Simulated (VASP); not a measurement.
# Lanthanum with and without spin-orbit coupling, part 3 of 4

Aim: run bands, DOS and a relaxation of Lanthanum twice, without and with spin-orbit coupling. All runs use PBE. Left out of this account: 1 further run (fields: a reference on another mesh). The start is a cell from a database of measured crystal structures.

VASP 6.6.1, plane waves and PAW; the level of theory is named at each step.

Still holding for the runs below: The k-mesh is coarse for a metal.

So far. Step 3 (Band structure (PBE + SOC)): There is no gap at this level. Without the coupling there was no gap either. The run took 3.4 times the core time, with 56 spinor bands against 36. Step 4 (Total and projected DOS (PBE)): Of the states within 0.3 eV of the Fermi level, the largest shares in the PAW spheres are La d 33 % and La f 10 %. The rest lies in smaller channels or between the spheres.

**5. Density of states (PBE + SOC)**

This step: PBE, spin-orbit coupling; plane waves and PAW (La) (VASP 6.6.1).

Here the states are counted by energy and projected on the atoms.

Contents of INCAR:

```
SYSTEM = La
PREC = Accurate
ENCUT = 400
EDIFF = 1E-06
NELM = 100
ISMEAR = -5
SIGMA = 0.05
LREAL = .FALSE.
ALGO = Normal
GGA = PE
LNONCOLLINEAR = .TRUE.
MAGMOM = 0 0 0 0 0 0 0 0 0 0 0 0
NBANDS = 56
GGA_COMPAT = .FALSE.
LASPH = .TRUE.
LSORBIT = .TRUE.
LMAXMIX = 6
LORBIT = 11
LWAVE = .FALSE.
LCHARG = .FALSE.
KPAR = 4
NEDOS = 2001
```

Contents of POSCAR:

```
La
1.0
    3.7700000000      0.0000000000      0.0000000000
   -1.8850000000      3.2649157723      0.0000000000
    0.0000000000      0.0000000000     12.1590000000
La
4
Direct
    0.0000000000      0.0000000000      0.0000000000
    0.0000000000      0.0000000000      0.5000000000
    0.3333333333      0.6666666667      0.7500000000
    0.6666666667      0.3333333333      0.2500000000
```

Contents of KPOINTS:

```
Automatic mesh
0
Gamma
8 8 3
0 0 0
```

The projector-augmented-wave data sets are La (PBE family, release 64).

Started as:

```sh
> mpirun -np 4 vasp_ncl
```

The program printed:

```text
[... set-up lines as in an earlier step ...]
 entering main loop
       N       E                     dE             d eps       ncg     rms          rms(c)
DAV:   1     0.585418253662E+03    0.58542E+03   -0.12099E+04  2256   0.172E+03
DAV:   2     0.134850817945E+03   -0.45057E+03   -0.43815E+03  3248   0.435E+02
DAV:   3     0.186255741623E+01   -0.13299E+03   -0.13044E+03  3728   0.290E+02
DAV:   4    -0.166701839956E+02   -0.18533E+02   -0.18098E+02  4120   0.118E+02
DAV:   5    -0.198371570060E+02   -0.31670E+01   -0.30430E+01  4472   0.475E+01    0.553E+00
DAV:   6    -0.205421176192E+02   -0.70496E+00   -0.67794E+00  4472   0.231E+01    0.257E+00
DAV:   7    -0.206939451608E+02   -0.15183E+00   -0.14211E+00  4480   0.129E+01    0.845E-01
DAV:   8    -0.207260905475E+02   -0.32145E-01   -0.31234E-01  4480   0.487E+00    0.307E-01
DAV:   9    -0.207332540569E+02   -0.71635E-02   -0.72800E-02  4456   0.305E+00    0.184E-01
DAV:  10    -0.207350089575E+02   -0.17549E-02   -0.18864E-02  4480   0.118E+00    0.105E-01
DAV:  11    -0.207354845951E+02   -0.47564E-03   -0.46875E-03  4472   0.728E-01    0.857E-02
DAV:  12    -0.207356945758E+02   -0.20998E-03   -0.14884E-03  4072   0.353E-01    0.231E-02
DAV:  13    -0.207357201490E+02   -0.25573E-04   -0.40477E-04  4256   0.203E-01    0.676E-03
DAV:  14    -0.207357255661E+02   -0.54171E-05   -0.11178E-04  3264   0.897E-02    0.620E-03
DAV:  15    -0.207357302745E+02   -0.47085E-05   -0.34224E-05  2864   0.535E-02    0.164E-03
DAV:  16    -0.207357315253E+02   -0.12507E-05   -0.10397E-05  2624   0.305E-02    0.424E-04
DAV:  17    -0.207357316618E+02   -0.13658E-06   -0.30494E-06  2512   0.198E-02
   1 F= -.20735732E+02 E0= -.20735732E+02  d E =0.000000E+00  mag=     0.0000     0.0000    -0.0000
 [... a notice as in an earlier step ...]
```

Run time: 4.3 min. Hardware: 4 MPI ranks of AMD EPYC 7R43, shared host; peak memory 2.4 GiB; 17 min of CPU time.

From OUTCAR (step 5):

```text
   NELECT =      44.0000    total number of electrons

 E-fermi :   7.8419

 k-point     1 :       0.0000    0.0000    0.0000
  band No.  band energies     occupation
    ...
     36       5.9201      1.00000
     37       5.9209      1.00000
     38       5.9209      1.00000
     39       6.0591      1.00000
     40       6.0591      1.00000
     41       8.2904      0.00000
     42       8.2904      0.00000
     43       8.4126      0.00000
     44       8.4126      0.00000
     45       8.9873      0.00000
    ...

  Total       -0.1589600     -0.1589600     -0.2991581      0.0000000      0.0000000     -0.0000000
  in kB       -1.7017166     -1.7017166     -3.2025809      0.0000000      0.0000000     -0.0000000
  external PRESSURE =      -2.2020047 kB  Pullay stress =       0.0000000 kB

 POSITION                                       TOTAL-FORCE (eV/Angst)
 -----------------------------------------------------------------------------------
      0.00000      0.00000      0.00000        -0.000000      0.000000     -0.000000
      0.00000      0.00000      6.07950         0.000000      0.000000     -0.000000
     -0.00000      2.17661      9.11925         0.000000     -0.000000     -0.000000
      1.88500      1.08831      3.03975        -0.000000      0.000000      0.000000
 -----------------------------------------------------------------------------------
    total drift:                               -0.000000      0.000000      0.000000

  FREE ENERGIE OF THE ION-ELECTRON SYSTEM (eV)
  ---------------------------------------------------
  free  energy   TOTEN  =       -20.7357316618 eV

  energy  without entropy=      -20.7357316618  energy(sigma->0) =      -20.73573166

 Spin-Orbit-Coupling matrix elements
 Ion:    1  E_soc:     -0.5973088
 Ion:    2  E_soc:     -0.5973088
 Ion:    3  E_soc:     -0.5998787
 Ion:    4  E_soc:     -0.5998787

 magnetization (x)
# of ion       s       p       d       f       tot
--------------------------------------------------
    1        0.000   0.000   0.000   0.000   0.000
    2        0.000  -0.000   0.000   0.000   0.000
    3        0.000  -0.000  -0.000   0.000  -0.000
    4       -0.000  -0.000   0.000   0.000  -0.000
--------------------------------------------------
tot         -0.000  -0.000  -0.000   0.000  -0.000

 magnetization (y)
# of ion       s       p       d       f       tot
--------------------------------------------------
    1        0.000   0.000   0.000   0.000   0.000
    2        0.000  -0.000   0.000   0.000   0.000
    3       -0.000   0.000   0.000   0.000   0.000
    4       -0.000   0.000   0.000   0.000   0.000
--------------------------------------------------
tot         -0.000   0.000   0.000   0.000   0.000

 magnetization (z)
# of ion       s       p       d       f       tot
--------------------------------------------------
    1        0.000  -0.000   0.000   0.000   0.000
    2        0.000   0.000   0.000   0.000   0.000
    3        0.000   0.000   0.000   0.000   0.000
    4        0.000   0.000   0.000   0.000   0.000
--------------------------------------------------
tot          0.000  -0.000   0.000   0.000   0.000

[... 9 parts as in an earlier step ...]

[... 8 further parts left out ...]
```

Numbers from this step:

| Property | Result |
| --- | --- |
| SCF cycles | 17 |
| bands | 56 |
| free energy (TOTEN) | -20.74 eV |
| Fermi energy | 7.842 eV |
| pressure | -0.2202 GPa |
| DOS at the Fermi level | 7.817 states/eV/cell |

On-site spin-orbit energy by atom:

| atom | on-site spin-orbit energy (eV) |
| --- | --- |
| La1 | -0.597 |
| La2 | -0.597 |
| La3 | -0.600 |
| La4 | -0.600 |

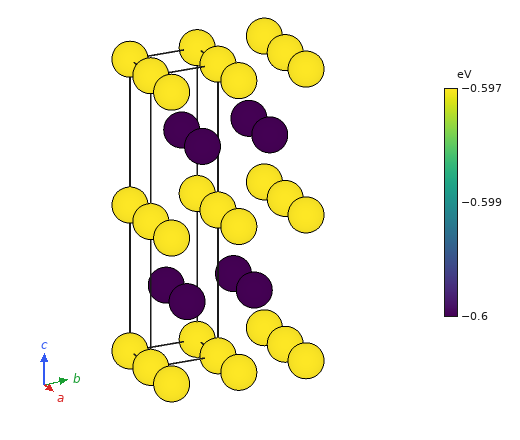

Atoms coloured by on-site spin-orbit energy. 2×2×1 cells are drawn. Some periodic images of atoms are drawn too.

The density of states has structure finer than the step of the table below, so its rows give means over 1 eV, whole bins alone (the curve runs from -12.0 to -0.006 eV). Peaks (eV: height): total -1.2: 8.91, -0.8: 8.30; La d -1.2: 2.64, -1.0: 2.66, -0.8: 2.72, -0.4: 2.38; La s -1.4: 0.437, -0.8: 0.253; La f -0.2: 0.416; La p -1.0: 0.196, -0.8: 0.211, -0.2: 0.223.

States under -12.0 eV and over 0.0 eV are left out. The density of states by energy, zero at the Fermi level; means over each step; values in states/eV/cell:

```
energy (eV)  total     La d    La s    La f     La p
         -4      0        0       0       0        0
         -3  0.161  0.00105  0.0275       0  0.00351
         -2   1.91    0.352   0.172  0.0108   0.0471
         -1   7.22     2.23   0.269   0.164    0.169
```

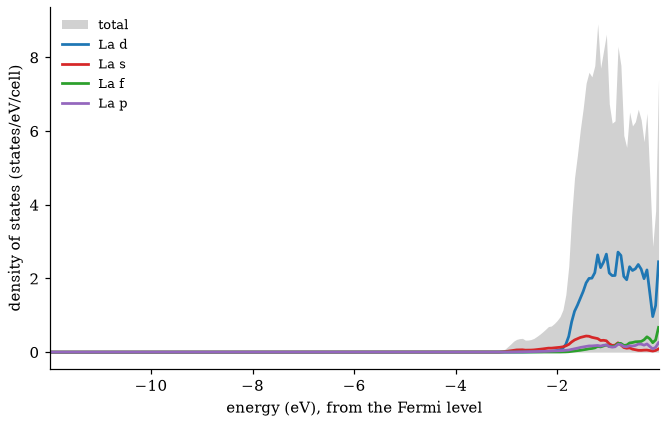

Density of states, plotted against energy.

The DOS at the Fermi level goes from 7.85 to 7.82 states/eV/cell, a number that is sensitive to the mesh. The run took 4.6 times the core time, with 56 spinor bands against 36. Of the states within 0.3 eV of the Fermi level, the largest shares in the PAW spheres are La d 34 % and La f 8 %. The rest lies in smaller channels or between the spheres.

**6. Full relaxation (PBE)**

This step: PBE; plane waves and PAW (La) (VASP 6.6.1).

Last, the cell itself: ISIF = 3 frees volume, shape and positions, first without the coupling.

Contents of INCAR:

```
SYSTEM = La
PREC = Accurate
ENCUT = 400
EDIFF = 1E-06
NELM = 100
ISMEAR = -1
SIGMA = 0.05
LREAL = .FALSE.
ALGO = Normal
GGA = PE
NBANDS = 28
LASPH = .TRUE.
LORBIT = 11
LWAVE = .FALSE.
LCHARG = .FALSE.
KPAR = 4
IBRION = 2
NSW = 60
ISIF = 3
EDIFFG = -0.01
```

POSCAR is that of step 5.

KPOINTS is that of step 5.

Started as:

```sh
> mpirun -np 4 vasp_std
```

The program printed:

```text
[... set-up lines as in an earlier step ...]
 entering main loop
       N       E                     dE             d eps       ncg     rms          rms(c)
DAV:   1     0.536004357207E+03    0.53600E+03   -0.12640E+04  1128   0.171E+03
DAV:   2     0.940248010382E+02   -0.44198E+03   -0.43492E+03  1656   0.406E+02
DAV:   3    -0.534063009651E+01   -0.99365E+02   -0.97873E+02  1928   0.237E+02
DAV:   4    -0.174598034266E+02   -0.12119E+02   -0.11785E+02  2104   0.810E+01
DAV:   5    -0.193234090479E+02   -0.18636E+01   -0.17925E+01  2200   0.305E+01    0.490E+00
DAV:   6    -0.195362245139E+02   -0.21282E+00   -0.23892E+00  2160   0.115E+01    0.245E+00
DAV:   7    -0.195605501279E+02   -0.24326E-01   -0.30232E-01  2184   0.435E+00    0.639E-01
DAV:   8    -0.195666888323E+02   -0.61387E-02   -0.36326E-02  2160   0.140E+00    0.218E-01
DAV:   9    -0.195681989354E+02   -0.15101E-02   -0.47221E-03  2128   0.482E-01    0.146E-01
DAV:  10    -0.195694387041E+02   -0.12398E-02   -0.44604E-03  1840   0.419E-01    0.456E-02
DAV:  11    -0.195694234939E+02    0.15210E-04   -0.46934E-04  2208   0.199E-01    0.323E-02
DAV:  12    -0.195694024359E+02    0.21058E-04   -0.77110E-05  2064   0.606E-02    0.188E-02
DAV:  13    -0.195694107717E+02   -0.83357E-05   -0.36520E-05  1912   0.432E-02    0.297E-03
DAV:  14    -0.195694085164E+02    0.22553E-05   -0.25191E-06  1376   0.183E-02    0.372E-03
DAV:  15    -0.195694078564E+02    0.65992E-06   -0.11665E-06  1048   0.154E-02
   1 F= -.19569408E+02 E0= -.19543694E+02  d E =-.195694E+02
 curvature:   0.00 expect dE= 0.000E+00 dE for cont linesearch  0.000E+00
 trial: gam= 0.00000 g(F)=  0.517E-47 g(S)=  0.902E-03 ort = 0.000E+00 (trialstep = 0.100E+01)
 search vector abs. value=  0.902E-03
 bond charge predicted
       N       E                     dE             d eps       ncg     rms          rms(c)
DAV:   1    -0.195787044479E+02   -0.92959E-02   -0.26909E-01  1780   0.397E+00    0.445E-01
DAV:   2    -0.195716732709E+02    0.70312E-02   -0.24595E-02  1908   0.166E+00    0.205E-01
DAV:   3    -0.195698552575E+02    0.18180E-02   -0.11168E-02  1616   0.783E-01    0.451E-02
DAV:   4    -0.195698901049E+02   -0.34847E-04   -0.10549E-03  1976   0.281E-01    0.182E-02
DAV:   5    -0.195699107193E+02   -0.20614E-04   -0.10495E-04  2112   0.692E-02    0.171E-02
DAV:   6    -0.195699309488E+02   -0.20230E-04   -0.43040E-05  2024   0.413E-02    0.948E-03
DAV:   7    -0.195699332410E+02   -0.22921E-05   -0.98214E-06  1672   0.286E-02    0.102E-03
DAV:   8    -0.195699326786E+02    0.56237E-06   -0.42435E-07   848   0.119E-02
   2 F= -.19569933E+02 E0= -.19544322E+02  d E =-.524822E-03
 trial-energy change:   -0.000525  1 .order   -0.000524   -0.000902   -0.000146
 step:   1.1931(harm=  1.1931)  dis= 0.00000  next Energy=   -19.569946 (dE=-0.538E-03)
 bond charge predicted
       N       E                     dE             d eps       ncg     rms          rms(c)
DAV:   1    -0.195702771504E+02   -0.34391E-03   -0.10085E-02  1772   0.765E-01    0.870E-02
DAV:   2    -0.195700039628E+02    0.27319E-03   -0.94440E-04  1900   0.326E-01    0.394E-02
DAV:   3    -0.195699365230E+02    0.67440E-04   -0.41124E-04  1608   0.152E-01    0.851E-03
DAV:   4    -0.195699404134E+02   -0.38904E-05   -0.38048E-05  1976   0.549E-02    0.366E-03
DAV:   5    -0.195699419650E+02   -0.15516E-05   -0.22573E-06  1136   0.129E-02    0.264E-03
DAV:   6    -0.195699440716E+02   -0.21066E-05   -0.78723E-07   848   0.148E-02    0.848E-04
DAV:   7    -0.195699442706E+02   -0.19900E-06   -0.55390E-07   836   0.131E-02
   3 F= -.19569944E+02 E0= -.19544351E+02  d E =-.536414E-03
 curvature:  -0.60 expect dE=-0.283E-05 dE for cont linesearch -0.459E-08
 trial: gam= 0.00233 g(F)=  0.107E-46 g(S)=  0.474E-05 ort = 0.264E-05 (trialstep = 0.104E+01)
 search vector abs. value=  0.476E-05
 reached required accuracy - stopping structural energy minimisation
```

Run time: 2 min. Hardware: 4 MPI ranks; peak memory 0.93 GiB.

OUTCAR, selected parts (step 6):

```text
   k-points           NKPTS =     20   k-points in BZ     NKDIM =     20   number of bands    NBANDS=     28

   NELECT =      44.0000    total number of electrons

 E-fermi :   7.8751

 k-point     1 :       0.0000    0.0000    0.0000
  band No.  band energies     occupation
    ...
     16      -7.9934      2.00000
     17       4.6812      2.00000
     18       5.9920      2.00000
     19       5.9993      2.00000
     20       6.1199      2.00000
     21       8.3655      0.00011
     22       8.4879      0.00001
     23       9.1167      0.00000
     24       9.1180      0.00000
     25       9.1306      0.00000
    ...

  Total        0.0089959      0.0089959     -0.0152035      0.0000000      0.0000000     -0.0000000
  in kB        0.0969584      0.0969584     -0.1638644      0.0000000      0.0000000     -0.0000000
  external PRESSURE =       0.0100174 kB  Pullay stress =       0.0000000 kB

 POSITION                                       TOTAL-FORCE (eV/Angst)
 -----------------------------------------------------------------------------------
      0.00000      0.00000      0.00000        -0.000000      0.000000      0.000000
      0.00000      0.00000      6.06342        -0.000000      0.000000      0.000000
     -0.00000      2.17213      9.09513         0.000000      0.000000     -0.000000
      1.88112      1.08606      3.03171        -0.000000     -0.000000      0.000000
 -----------------------------------------------------------------------------------
    total drift:                               -0.000000      0.000000      0.000000

  FREE ENERGIE OF THE ION-ELECTRON SYSTEM (eV)
  ---------------------------------------------------
  free  energy   TOTEN  =       -19.5699442706 eV

  energy  without entropy=      -19.5187583521  energy(sigma->0) =      -19.54435131

 reached required accuracy - stopping structural energy minimisation

[... 7 parts as in an earlier step ...]

[... 9 further parts left out ...]
```

CONTCAR:

```
La
   1.00000000000000
     3.7622317794290492    0.0000000000000000   -0.0000000000000000
    -1.8811158897145246    3.2581882959431541    0.0000000000000000
     0.0000000000000000    0.0000000000000000   12.1268361547126471
  La
     4
Direct
     0.0000000000000000    0.0000000000000000    0.0000000000000000
     0.0000000000000000    0.0000000000000000    0.5000000000000000
     0.3333333332999970    0.6666666667000030    0.7500000000000000
     0.6666666667000030    0.3333333332999970    0.2500000000000000
```

The run keeps the 24 symmetry operations of its start, so it cannot find a distortion of lower symmetry.

The steps of the relaxation:

| step | energy less that of the first step (eV) | largest force (eV/Å) | pressure (GPa) | volume (Å³) |
| --- | --- | --- | --- | --- |
| 1 | 0.0000 | 0.0000 | -0.17 | 149.66 |
| 2 | -0.0005 | 0.0000 | -0.03 | 148.81 |
| 3 | -0.0005 | 0.0000 | 0.00 | 148.65 |

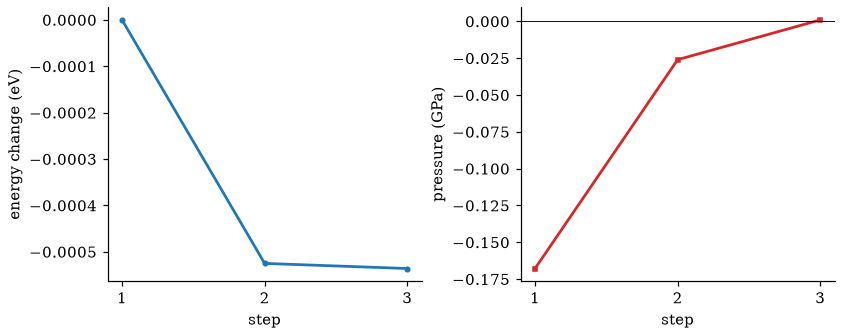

Energy and pressure along the relaxation.

| conventional cell, symmetrised | before | after | change |
| --- | --- | --- | --- |
| a (Å) | 3.770 | 3.762 | -0.2 % |
| b (Å) | 3.770 | 3.762 | -0.2 % |
| c (Å) | 12.159 | 12.127 | -0.3 % |
| volume (Å³/atom) | 37.42 | 37.16 | -0.7 % |

The relaxed structure:

```cif
data_structure
_symmetry_space_group_name_H-M 'P 1'
_symmetry_Int_Tables_number 1
_cell_length_a 3.7622
_cell_length_b 3.7622
_cell_length_c 12.1268
_cell_angle_alpha 90.000
_cell_angle_beta 90.000
_cell_angle_gamma 120.000
_cell_volume 148.65
loop_
_atom_site_label
_atom_site_type_symbol
_atom_site_fract_x
_atom_site_fract_y
_atom_site_fract_z
_atom_site_occupancy
La1 La 0.00000 0.00000 0.00000 1
La2 La 0.00000 0.00000 0.50000 1
La3 La 0.33333 0.66667 0.75000 1
La4 La 0.66667 0.33333 0.25000 1
```

Numbers from this step:

| Property | Result |
| --- | --- |
| bands | 28 |
| free energy (TOTEN) | -19.57 eV |
| energy at zero smearing | -19.54 eV |
| Fermi energy | 7.875 eV |
| pressure | 0.001002 GPa |
| SCF cycles over all ionic steps | 30 |

It ends with forces that vanish by symmetry and a pressure of 0.00 GPa.

(Part 3 of 4 ends here.)

[Lines on the potential files, build, host, timing and source positions are cut from VASP's logs without a mark.]

[Logs are printed without paths, hosts, clocks, repeated set-up lines and the standing remarks that a program may print on its own settings, such as how far it seeks lower states.]

[Hosts, paths, dates, database ids (printed as entryN), source tags and the programs' standing remarks are cut or masked in the printed files.]

[A measured line is paired with the nearest computed mode of its activity, which favours agreement.]

[In band tables of VASP the shares of atoms and orbitals are scaled to a sum of 1 inside the atoms' spheres.]
